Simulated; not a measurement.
# CH4MoO4: single points with varied inputs, part 2 of 2

Gaussian basis; the settings change from run to run. The steps go on from the part before.

### 8 BLYP/def2-SVP

Options: relativity set to none.

File in.yaml:

```yaml
crystal:
  periodic: [false, false, false]
  atoms:
    - {symbol: C, position_ang: [-0.337722, -1.515311, 1.020665]}
    - {symbol: O, position_ang: [-0.086361, -0.146836, 0.799591]}
    - {symbol: Mo, position_ang: [-0.109447, 0.972708, -0.669521]}
    - {symbol: O, position_ang: [-0.841892, 0.165529, -1.945857]}
    - {symbol: O, position_ang: [-0.991911, 2.353177, -0.302181]}
    - {symbol: O, position_ang: [1.642529, 1.430633, -1.154831]}
    - {symbol: H, position_ang: [0.591506, -2.005324, 1.321935]}
    - {symbol: H, position_ang: [-0.723293, -1.997177, 0.117692]}
    - {symbol: H, position_ang: [-1.070462, -1.614676, 1.824798]}
    - {symbol: H, position_ang: [2.010154, 2.306077, -1.009292]}
basis:
  gaussian: {orbitals: def2-SVP}
hamiltonian: {xc: {name: BLYP}, pseudopotentials: {relativity: none}}
output: {forces: true}
```

Started as:

```bash
$ dft run in.yaml --threads 4 --pin off --events-out ev --progress --plain --max-ram 11315MiB
```

Log:

```text
Functional definition: BLYP
  name "BLYP"
  cite "Becke, Phys. Rev. A 38, 3098 (1988) doi:10.1103/PhysRevA.38.3098"
  cite "Lee, Yang & Parr, Phys. Rev. B 37, 785 (1988) doi:10.1103/PhysRevB.37.785"
  parameter beta = 0.0042
  parameter a = 0.04918
  parameter b = 0.132
  parameter c = 0.2533
  parameter d = 0.349
  exchange = b88_x(beta = beta)
  correlation = lyp_c(a = a, b = b, c = c, d = d)
1265 factors; their error is unknown
mean field evaluation 1: about -11114.6730 eV, gradient 1.2e2 eV
mean field evaluation 2: about -10787.8575 eV, gradient 3.5e2 eV
mean field evaluation 4: about -11138.8059 eV, gradient 3.8e1 eV
mean field evaluation 8: about -11141.6436 eV, gradient 2.8e0 eV
mean field evaluation 16: about -11141.6166 eV, gradient 2.4e-2 eV
mean field -11141.61656831 eV, -409.4468568264 hartree, gradient 5.9e-5 eV, S^2 0.000000; 0 other end points of the search recorded, 0 dependent functions left out
the calculation of the forces begins
reference -11141.61698071 eV, -409.4468719819 hartree; 28, 28 occupied and 93, 93 virtual orbitals, 1265 factors
Total energy: -11141.61698071 eV, -409.4468719819 hartree
Atom 0 at    -0.337722    -1.515311     1.020665 Å, force     0.015297     0.016191     0.091184 eV/Å
Atom 1 at    -0.086361    -0.146836     0.799591 Å, force     0.089843    -0.038316     0.621311 eV/Å
Atom 2 at    -0.109447     0.972708    -0.669521 Å, force     1.121656    -0.146993     0.465182 eV/Å
Atom 3 at    -0.841892     0.165529    -1.945857 Å, force    -0.897465    -0.986732    -1.548894 eV/Å
Atom 4 at    -0.991911     2.353177    -0.302181 Å, force    -1.078548     1.670691     0.442839 eV/Å
Atom 5 at     1.642529     1.430633    -1.154831 Å, force     0.498122    -0.497410    -0.355265 eV/Å
Atom 6 at     0.591506    -2.005324     1.321935 Å, force     0.467734    -0.331784     0.181081 eV/Å
Atom 7 at    -0.723293    -1.997177     0.117692 Å, force    -0.208451    -0.307741    -0.452631 eV/Å
Atom 8 at    -1.070462    -1.614676     1.824798 Å, force    -0.391423    -0.138795     0.444768 eV/Å
Atom 9 at     2.010154     2.306077    -1.009292 Å, force     0.383236     0.760889     0.110425 eV/Å
Dipole moment:     0.425051    -0.248824     0.377809 e Å
```

It took 1.4 s on 4 threads of Arm Neoverse V2, shared host.

Largest force 2.044 eV/Å, dipole 2.98 D.

### 9 r2SCANh/def2-SVPD

Options: D3(BJ) with three-body dispersion, high accuracy.

in.yaml: that of step 8 with these lines changed.

```diff
@@ -14,4 +14,4 @@
 basis:
-  gaussian: {orbitals: def2-SVP}
-hamiltonian: {xc: {name: BLYP}, pseudopotentials: {relativity: none}}
-output: {forces: true}
+  gaussian: {orbitals: def2-SVPD}
+hamiltonian: {xc: {name: r2SCANh}, dispersion: d3bjatm}
+accuracy: high
```

Launched as before.

Log:

```text
Functional definition: r2SCANh
  name "r2SCANh"
  cite "Bursch, Neugebauer, Ehlert & Grimme, J. Chem. Phys. 156, 134105 (2022) doi:10.1063/5.0086040"
  cite "Furness, Kaplan, Ning, Perdew & Sun, J. Phys. Chem. Lett. 11, 8208 (2020) doi:10.1021/acs.jpclett.0c02405"
  cite "Furness, Kaplan, Ning, Perdew & Sun, J. Phys. Chem. Lett. 11, 9248 (2020) doi:10.1021/acs.jpclett.0c03077"
  parent r2scan
  parameter a = 0.1
  parameter k0 = 0.174
  parameter k1 = 0.065
  parameter a1 = 4.9479
  exchange = (1 - a)*r2scan_x(k0 = k0, k1 = k1, a1 = a1) + a*exact_x
  correlation = r2scan_c
3592 factors; integrals over basis functions are off by at most 3.1e-9 eV
mean field evaluation 1: about -11115.9608 eV, gradient 1.1e2 eV
mean field evaluation 2: about -10895.7820 eV, gradient 3.3e2 eV
mean field evaluation 4: about -11136.4738 eV, gradient 3.7e1 eV
mean field evaluation 8: about -11138.9270 eV, gradient 1.4e0 eV
mean field evaluation 16: about -11139.0240 eV, gradient 5.7e-4 eV
mean field -11139.02395319 eV, -409.3515799782 hartree, gradient 4.5e-8 eV, S^2 0.000000; 0 other end points of the search recorded, 0 dependent functions left out
reference -11139.02395440 eV, -409.3515800227 hartree; 28, 28 occupied and 150, 150 virtual orbitals, 3592 factors
Total energy: -11139.09026870 eV, -409.3540170282 hartree
```

Wall time 14 s (4 threads of Arm Neoverse V2, shared host); peak memory 1.2 GiB.

### 10 All runs side by side

| level | charge | multiplicity | geometry | functions | energy (eV) | time |
| --- | --- | --- | --- | --- | --- | --- |
| PBE-QIDH/def2-SVP | 0 | 3 | relaxed | 121 | -11120.687 | 24 s |
| wB97M-V/def2-TZVP | 0 | 1 | relaxed | 219 | -11154.742 | 8.5 s |
| LC-wPBE/x2c-TZVPPall | 0 | 1 | relaxed | 290 | -119453.330 | 6 s |
| r2SCAN50/def2-SVP | 0 | 1 | shaken | 121 | -11131.936 | 8 s |
| wB97X/def2-SVPD | 0 | 1 | scaled | 178 | -11126.323 | 2.7 s |
| B2GP-PLYP/cc-pVTZ-DK | 0 | 1 | relaxed | 283 | -119442.960 | 39 s |
| BLYP/def2-SVP | 0 | 1 | relaxed | 121 | -11141.617 | 1.4 s |
| r2SCANh/def2-SVPD | 0 | 1 | relaxed | 178 | -11139.090 | 14 s |

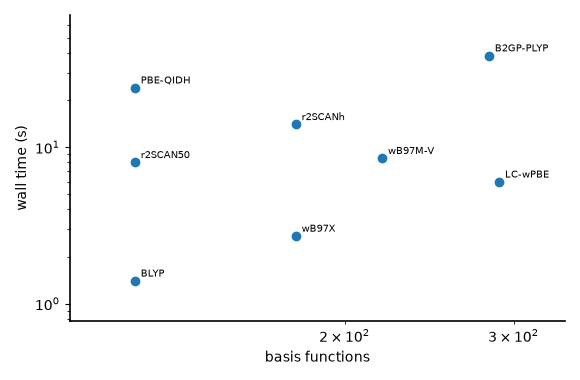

Wall time against the number of basis functions (shared host).

### 11 Summary of results

The summary covers parts 1 to 2.

| quantity | value |
| --- | --- |
| runs | 8 |
| quickest | BLYP/def2-SVP, 1.4 s |
| slowest | B2GP-PLYP/cc-pVTZ-DK, 39 s |
| spread of total energies, same state and geometry | 108314.2 eV |
| dipole, same state and geometry | 2.59 to 2.98 D |

What this shows: B2GP-PLYP/cc-pVTZ-DK took 28 times as long as BLYP/def2-SVP. The jobs differ in tasks and options as well as level. Total energies at one charge and spin differ by 108314 eV between levels, so only differences within one level mean anything. Some of these runs are scalar-relativistic and others not, which shifts the totals of all-electron atoms past neon by several eV an atom and more; core potentials, where a basis has them, take the core out of the total altogether. At the PBE0-D4/def2-TZVP geometry and in the same state, the sound runs without point charges leave forces up to 2.04 eV/Å (BLYP/def2-SVP), against 9.8 eV/Å where the atoms were moved. At that geometry and state the dipole changes by 15 % between the lowest and highest value.
